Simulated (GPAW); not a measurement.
# X-ray absorption near the Cu K edge of CuSe₂

CuSe₂ (space group Pnnm, No. 58), a = 5.025 Å, b = 6.194 Å and c = 3.745 Å. The absorbing Cu atom has six Se at 2.56 Å as nearest neighbours. GPAW gave the spectrum, with LDA and dipole transitions into the empty bands. One of the 24 atoms of the repeated cell carries a core hole, and the excited electron sits in the lowest empty state. Each line is drawn as a Gaussian of 1.55 eV full width that widens to 3.5 eV at 25 eV.

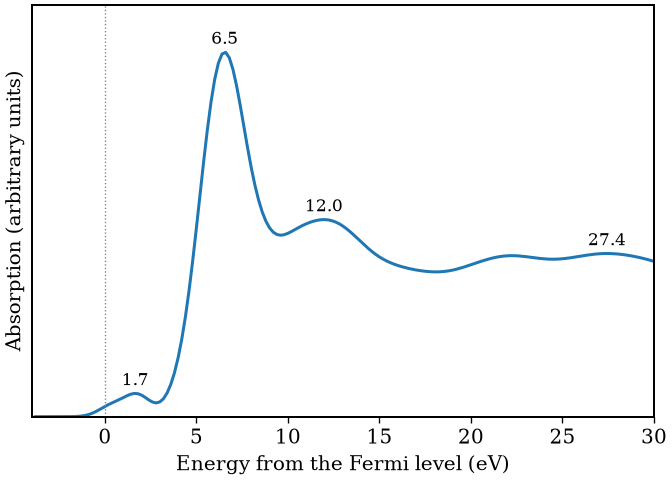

The dipole rule lets the 1s electron go into empty p states of the Cu atom alone. The curve peaks 6.5 eV above the Fermi level; further maxima stand at 1.7 eV, 12.0 eV and 27.4 eV. It climbs through half its greatest height at 5.0 eV. The holes repeat every 8.0 Å, close enough that they may still act on each other.

Unless a measurement is named, the values are calculated.

Wall times of the underlying runs (GPAW, LDA, CuSe2, cutoff 430 eV), all on 4 MPI ranks of Arm Neoverse V2, shared host:

| run | atoms | k-mesh | spectrum's k-mesh | empty bands | core hole | wall time |
| --- | --- | --- | --- | --- | --- | --- |
| SCF | 6 | 5×4×7 | – | – | – | 15 s |
| core-level spectrum | 24 | 4×4×4 | 4×4×4 | 279 | XCH | 21 min |
